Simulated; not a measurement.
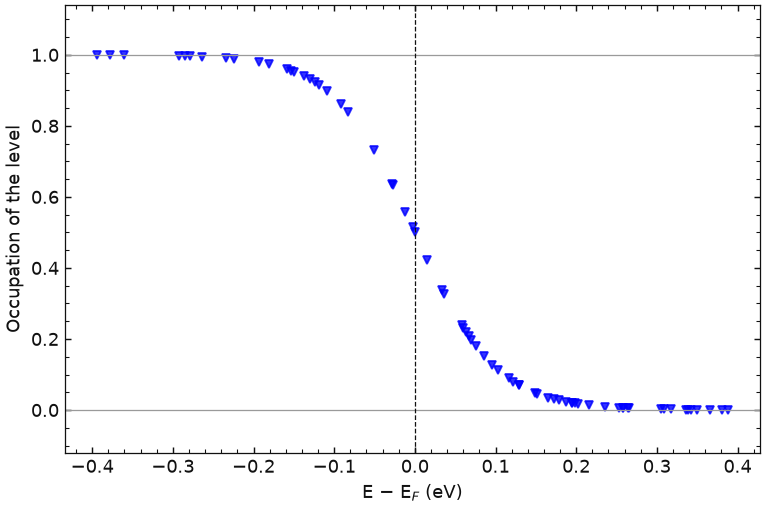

Occupations of the one-electron levels of the k mesh against their energy, from a run on Ag, space group R-3m (No. 166), 3 atoms in the cell, with the program.

Name the smearing function and its width.

Fermi-Dirac smearing with a width of 0.05 eV. The occupations stay between 0 and 1 and have long exponential tails; the slope at the Fermi level is 1/(4 × width).

The run behind this (3 atoms in its input) took 14 s of wall time on one thread of Arm Neoverse V2. The host was shared, so the time is rough. The program was a development build.
